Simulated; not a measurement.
The compound is NaTiS2 (P-3m1).

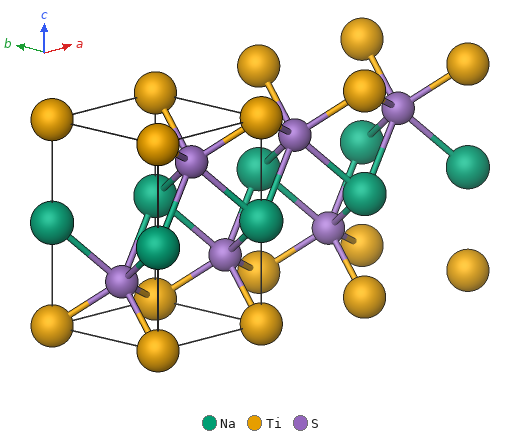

The structure (sodium teal, titanium orange, sulfur purple). Bonds to atoms that aren't drawn are left out. 3×1×1 cells are drawn. Some periodic images of atoms are drawn too.

```yaml
crystal:
  lattice:
    - [-2.51545, 2.51545, 0.00000]
    - [2.51545, 0.00000, -2.51545]
    - [-3.88027, -3.88027, -3.88027]
  atoms:
    - { symbol: Na, position: [0.00000, 0.00000, 0.50000] }
    - { symbol: Ti, position: [0.00000, 0.00000, 0.00000] }
    - { symbol: S, position: [0.66667, 0.33333, 0.78894] }
    - { symbol: S, position: [0.33333, 0.66667, 0.21106] }
```

The cell and positions are those that the Materials Project relaxed with its own functionals (PBE, PBE+U or r2SCAN), kept fixed. The program's search for lower electronic states was switched off, so nothing shows that the state found is the lowest. PAW set soft_2, made with PBE.

A constrained-RPA run (non-magnetic LDA; Ti d, bands v1 to c4, 6×6×4 mesh, medium accuracy) builds 5 functions on bands 3.6 eV wide, with 1.0 electrons in the window. The bare on-site interaction is 12.8 eV and the bare J 0.40 eV.

**Question.** What U and J survive the screening?

On the Ti d shell, U = 2.48 eV (19 % of the bare value), U′ = 1.84 eV, J = 0.30 eV.

The parent state is non-magnetic and the interaction static (zero frequency); U depends on the window and the orbitals, so it belongs to this model alone.

Cost of the run (SCF and constrained RPA, LDA, NaTiS2, 4 atoms, k-mesh 12×12×4, cutoff 420 eV, screening k-mesh 6×6×4): 5.7 min of wall time on 4 threads of AMD EPYC 7R43 (Zen 3), shared host.

[Paths, hosts, dates, memory and timing lines, banners, echoed tables and standing remarks are left out of the program output.]

[Logs are printed without paths, hosts, clocks, repeated set-up lines and the standing remarks that a program may print on its own settings, such as how far it seeks lower states.]

[Runs of the session that timed out or met a known fault of the program may be left out.]

[Hosts, paths, dates, database ids (printed as entryN), source tags and the programs' standing remarks are cut or masked in the printed files.]
